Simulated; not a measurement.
Geometry relaxation of Si₂H₃ClO

The run: geometry relaxation of Si₂H₃ClO. Method and program: RKS PBE0-D4/def2-TZVP.

Figures and captions count atoms from 1; the log counts them from 0 in places.

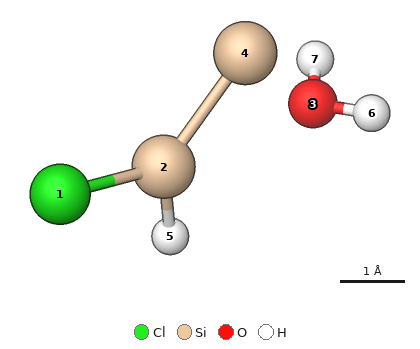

*The starting structure (ball-and-stick view, seen at a tilt; atoms are numbered from 1 in the order of the input).*

Bond lengths as drawn: Cl–Si 2.10 Å, H–O 0.98 Å, H–Si 1.51 Å and Si–Si 2.22 Å.

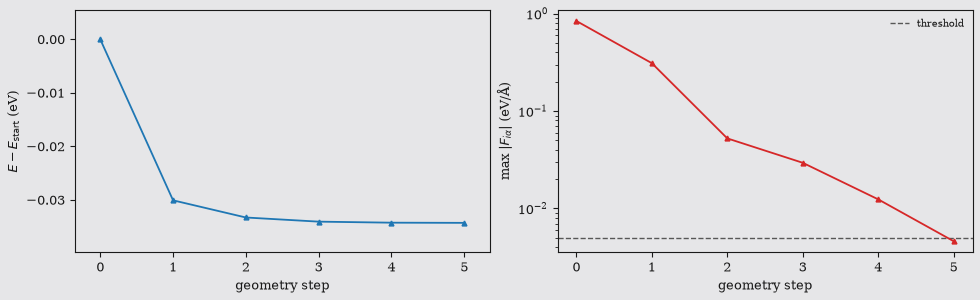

*Progress of the relaxation, step by step (the first geometry is step 0 here and step 1 in the log).*

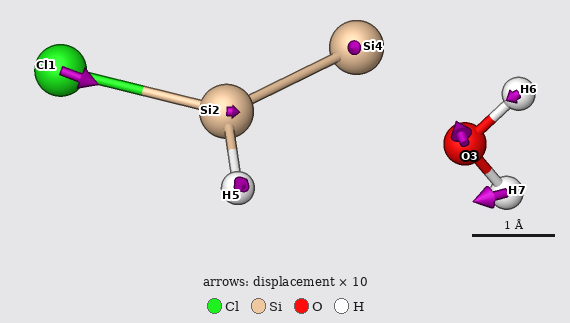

*The starting structure with the displacements as pink arrows, magnified 10 times (ball-and-stick view, seen at a tilt). The two geometries are laid on each other by the best rigid fit.*

The largest move after the best rigid fit is that of Cl1, 0.051 Å. By element the largest moves are Cl 0.051 Å, H 0.048 Å, O 0.038 Å, Si 0.017 Å. Among the contacts that change: Cl1–Si2 2.097 → 2.063 Å, Si2–Si4 2.225 → 2.198 Å, Si2–H5 1.511 → 1.490 Å, O3–H6 0.978 → 0.963 Å. The energy falls by 0.034 eV in 5 geometry steps. Largest force component: 0.84 eV/Å at the start, 0.0046 eV/Å at the end. (Atoms are counted from 1 in the order of the input.)

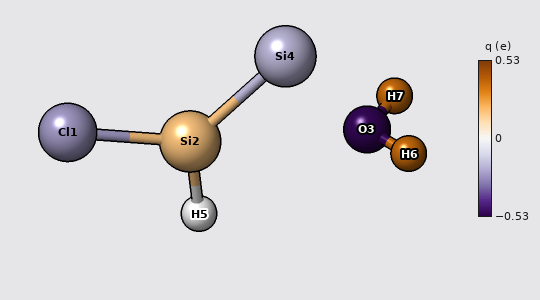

*Mulliken charges, as the colour of each atom (ball-and-stick view, seen at a tilt; atoms are numbered from 1 in the order of the input).*

By element: Cl −0.24, Si −0.18 to +0.18, O −0.51 and H −0.01 to +0.38 e.

The input and output of the run follow.

The input:
```yaml
crystal:
  periodic: [false, false, false]
  atoms:
    - {symbol: Cl, position_ang: [-1.384676, -3.105417, -0.964315]}
    - {symbol: Si, position_ang: [-0.375625, -1.338362, -0.458876]}
    - {symbol: O, position_ang: [0.598452, 1.312066, 0.371618]}
    - {symbol: Si, position_ang: [-1.403764, 0.492753, 0.275345]}
    - {symbol: H, position_ang: [1.101997, -1.563869, -0.681591]}
    - {symbol: H, position_ang: [0.762607, 1.575087, 1.299385]}
    - {symbol: H, position_ang: [0.608135, 2.141260, -0.147360]}
basis:
  gaussian: {orbitals: def2-TZVP}
hamiltonian: {xc: pbe0, dispersion: d4}
relax: {f_tol: 0.005, max_steps: 200}
```

Launched with:
```bash
dft run in.yaml --threads 2 --pin off --events-out ev --progress --plain --max-ram 4352MiB
```

Log:
```
Functional definition: PBE0
  name "PBE0"
  cite "Adamo & Barone, J. Chem. Phys. 110, 6158 (1999) doi:10.1063/1.478522"
  cite "Perdew, Burke & Ernzerhof, Phys. Rev. Lett. 77, 3865 (1996) doi:10.1103/PhysRevLett.77.3865"
  parent pbe
  parameter a = 0.25
  parameter kappa = 0.804
  parameter beta = 0.06672455060314922
  exchange = (1 - a)*pbe_x(kappa = kappa, mu = beta*pi^2/3) + a*exact_x
  correlation = pbe_c(beta = beta)
1087 factors; their error is unknown
mean field evaluation 1: about -30358.0889 eV, gradient 4.4e1 eV
mean field evaluation 2: about -30353.0280 eV, gradient 6.8e1 eV
mean field evaluation 4: about -30361.4413 eV, gradient 2.6e0 eV
mean field evaluation 8: about -30361.4672 eV, gradient 6.0e-2 eV
mean field evaluation 16: about -30361.5727 eV, gradient 8.4e-5 eV
mean field -30361.57266292 eV, -1115.7672155492 hartree, gradient 2.1e-5 eV, S^2 0.000000; 0 other end points of the search recorded, 0 dependent functions left out
the calculation of the forces begins
reference -30361.57269121 eV, -1115.7672165888 hartree; 28, 28 occupied and 132, 132 virtual orbitals, 1087 factors
relax step   1: F+E_penalty+E_count = -30361.73949893 eV  Δ(F+E_penalty+E_count) = +0.000e0 eV  max|allowed force component| = 8.413e-1 eV/Å  Δτ_max = 0.0000 Å  (30 SCF iters, accepted)
these checks for a lower state are left out or cut short: starts, cluster_reference, orbital_swaps, neighbouring_geometries, increment
1087 factors; their error is unknown
mean field -30361.60186697 eV, -1115.7682887782 hartree, gradient 1.5e-5 eV, S^2 0.000000; 0 other end points of the search recorded, 0 dependent functions left out
the calculation of the forces begins
reference -30361.60189507 eV, -1115.7682898109 hartree; 28, 28 occupied and 132, 132 virtual orbitals, 1087 factors
relax step   2: F+E_penalty+E_count = -30361.76956435 eV  Δ(F+E_penalty+E_count) = -3.007e-2 eV  max|allowed force component| = 3.102e-1 eV/Å  Δτ_max = 0.0399 Å  (35 SCF iters, accepted)
these checks for a lower state are left out or cut short: starts, cluster_reference, orbital_swaps, neighbouring_geometries, increment
1087 factors; their error is unknown
mean field evaluation 32: about -30361.6049 eV, gradient 1.4e-5 eV
mean field -30361.60489692 eV, -1115.7684001269 hartree, gradient 1.4e-5 eV, S^2 0.000000; 0 other end points of the search recorded, 0 dependent functions left out
the calculation of the forces begins
reference -30361.60492495 eV, -1115.7684011568 hartree; 28, 28 occupied and 132, 132 virtual orbitals, 1087 factors
relax step   3: F+E_penalty+E_count = -30361.77277103 eV  Δ(F+E_penalty+E_count) = -3.207e-3 eV  max|allowed force component| = 5.239e-2 eV/Å  Δτ_max = 0.0172 Å  (35 SCF iters, accepted)
these checks for a lower state are left out or cut short: starts, cluster_reference, orbital_swaps, neighbouring_geometries, increment
1087 factors; their error is unknown
mean field -30361.60574117 eV, -1115.7684311523 hartree, gradient 1.4e-5 eV, S^2 0.000000; 0 other end points of the search recorded, 0 dependent functions left out
the calculation of the forces begins
reference -30361.60576917 eV, -1115.7684321816 hartree; 28, 28 occupied and 132, 132 virtual orbitals, 1087 factors
relax step   4: F+E_penalty+E_count = -30361.77354563 eV  Δ(F+E_penalty+E_count) = -7.746e-4 eV  max|allowed force component| = 2.942e-2 eV/Å  Δτ_max = 0.0097 Å  (34 SCF iters, accepted)
these checks for a lower state are left out or cut short: starts, cluster_reference, orbital_swaps, neighbouring_geometries, increment
1087 factors; their error is unknown
mean field -30361.60614837 eV, -1115.7684461169 hartree, gradient 1.4e-5 eV, S^2 0.000000; 0 other end points of the search recorded, 0 dependent functions left out
the calculation of the forces begins
reference -30361.60617639 eV, -1115.7684471464 hartree; 28, 28 occupied and 132, 132 virtual orbitals, 1087 factors
relax step   5: F+E_penalty+E_count = -30361.77374014 eV  Δ(F+E_penalty+E_count) = -1.945e-4 eV  max|allowed force component| = 1.240e-2 eV/Å  Δτ_max = 0.0083 Å  (35 SCF iters, accepted)
these checks for a lower state are left out or cut short: starts, cluster_reference, orbital_swaps, neighbouring_geometries, increment
1087 factors; their error is unknown
mean field -30361.60608618 eV, -1115.7684438314 hartree, gradient 1.4e-5 eV, S^2 0.000000; 0 other end points of the search recorded, 0 dependent functions left out
the calculation of the forces begins
reference -30361.60611419 eV, -1115.7684448607 hartree; 28, 28 occupied and 132, 132 virtual orbitals, 1087 factors
relax step   6: F+E_penalty+E_count = -30361.77377315 eV  Δ(F+E_penalty+E_count) = -3.301e-5 eV  max|allowed force component| = 4.606e-3 eV/Å  Δτ_max = 0.0039 Å  (36 SCF iters, accepted)
1087 factors; their error is unknown
mean field evaluation 64: about -30361.4814 eV, gradient 2.3e0 eV
mean field -30361.60608618 eV, -1115.7684438314 hartree, gradient 1.4e-5 eV, S^2 0.000000; 1 other end points of the search recorded, 0 dependent functions left out
the calculation of the forces begins
reference -30361.60611419 eV, -1115.7684448607 hartree; 28, 28 occupied and 132, 132 virtual orbitals, 1087 factors
Total energy: -30361.77380115 eV, -1115.7746072430 hartree
Atom 0 at    -1.360561    -3.061212    -0.958879 Å, force     0.001588     0.000194    -0.001218 eV/Å
Atom 1 at    -0.370680    -1.323071    -0.453076 Å, force    -0.003226     0.000488     0.001148 eV/Å
Atom 2 at     0.562198     1.306883     0.381081 Å, force     0.003508     0.004606     0.000885 eV/Å
Atom 3 at    -1.393226     0.479946     0.278266 Å, force    -0.000819    -0.003871    -0.000345 eV/Å
Atom 4 at     1.085075    -1.547921    -0.675114 Å, force    -0.001480     0.000231     0.000740 eV/Å
Atom 5 at     0.766519     1.560788     1.287645 Å, force    -0.000064     0.000353    -0.002578 eV/Å
Atom 6 at     0.617802     2.098104    -0.165718 Å, force     0.000493    -0.002000     0.001368 eV/Å
Dipole moment:     0.706412     0.936282     0.265199 e Å
```

Trajectory as extended XYZ (Å, eV, eV/Å), 6 frames, from step=1 to step=6:
```
7
Properties=species:S:1:pos:R:3:forces:R:3 step=1 energy=-30361.73950
Cl   -1.3847   -3.1054   -0.9643    0.2763   0.4592   0.1302
Si   -0.3756   -1.3384   -0.4589   -0.0867  -0.1447  -0.0411
O     0.5985    1.3121    0.3716   -0.0135   0.8413   0.3357
Si   -1.4038    0.4928    0.2753    0.2814  -0.3076  -0.1354
H     1.1020   -1.5639   -0.6816   -0.3668   0.0252   0.0445
H     0.7626    1.5751    1.2994   -0.0933  -0.2523  -0.6326
H     0.6081    2.1413   -0.1474    0.0026  -0.6211   0.2987
7
Properties=species:S:1:pos:R:3:forces:R:3 step=2 energy=-30361.76956
Cl   -1.3619   -3.0737   -0.9565    0.0256   0.0856   0.0247
Si   -0.3746   -1.3261   -0.4553    0.0339  -0.0876  -0.0317
O     0.5870    1.3078    0.3752   -0.0410   0.3102   0.1166
Si   -1.3998    0.4803    0.2723    0.1005  -0.0212  -0.0156
H     1.0834   -1.5647   -0.6818   -0.0870   0.0426   0.0241
H     0.7620    1.5694    1.2904   -0.0268  -0.1217  -0.1644
H     0.6111    2.1205   -0.1500   -0.0051  -0.2080   0.0463
7
Properties=species:S:1:pos:R:3:forces:R:3 step=3 energy=-30361.77277
Cl   -1.3655   -3.0643   -0.9546   -0.0004  -0.0202  -0.0079
Si   -0.3714   -1.3284   -0.4557   -0.0005   0.0206   0.0074
O     0.5779    1.3074    0.3758   -0.0473   0.0314   0.0186
Si   -1.3941    0.4743    0.2709    0.0298   0.0331   0.0093
H     1.0840   -1.5490   -0.6751    0.0138  -0.0162  -0.0066
H     0.7640    1.5616    1.2861    0.0069  -0.0395   0.0316
H     0.6122    2.1117   -0.1532   -0.0024  -0.0092  -0.0524
7
Properties=species:S:1:pos:R:3:forces:R:3 step=4 energy=-30361.77355
Cl   -1.3613   -3.0610   -0.9552   -0.0078  -0.0188  -0.0072
Si   -0.3702   -1.3237   -0.4541   -0.0098   0.0086   0.0047
O     0.5692    1.3057    0.3778   -0.0190   0.0203   0.0074
Si   -1.3933    0.4789    0.2741    0.0118   0.0101   0.0036
H     1.0842   -1.5493   -0.6756    0.0172  -0.0023  -0.0019
H     0.7646    1.5587    1.2863    0.0064  -0.0175   0.0227
H     0.6140    2.1042   -0.1590    0.0012  -0.0004  -0.0294
7
Properties=species:S:1:pos:R:3:forces:R:3 step=5 energy=-30361.77374
Cl   -1.3606   -3.0642   -0.9588   -0.0012   0.0054   0.0004
Si   -0.3720   -1.3250   -0.4541    0.0068  -0.0036  -0.0006
O     0.5629    1.3094    0.3817    0.0058   0.0029  -0.0050
Si   -1.3910    0.4798    0.2770   -0.0124   0.0038   0.0038
H     1.0833   -1.5506   -0.6763    0.0039   0.0004   0.0004
H     0.7667    1.5626    1.2886   -0.0017  -0.0015  -0.0024
H     0.6179    2.1016   -0.1640   -0.0013  -0.0074   0.0033
7
Properties=species:S:1:pos:R:3:forces:R:3 step=6 energy=-30361.77377
Cl   -1.3606   -3.0612   -0.9589    0.0016   0.0002  -0.0012
Si   -0.3707   -1.3231   -0.4531   -0.0032   0.0005   0.0011
O     0.5622    1.3069    0.3811    0.0035   0.0046   0.0009
Si   -1.3932    0.4799    0.2783   -0.0008  -0.0039  -0.0003
H     1.0851   -1.5479   -0.6751   -0.0015   0.0002   0.0007
H     0.7665    1.5608    1.2876   -0.0001   0.0004  -0.0026
H     0.6178    2.0981   -0.1657    0.0005  -0.0020   0.0014
```

Results in brief:

| quantity | value |
| --- | --- |
| outcome | converged |
| total energy | −30361.7738 eV |
| mean-field energy | −30361.6061 eV |
| dispersion energy | −0.1677 eV |
| SCF solution under orbital rotations | stable |
| largest force (length of the vector) at the end | 0.006 eV/Å |
| dipole moment | 5.78 D |
| hardware | 2 threads of Arm Neoverse V2, 23 GiB of memory available, shared host |
| wall time | 29 s (CPU time 56 s) |
| peak memory | 0.36 GiB |
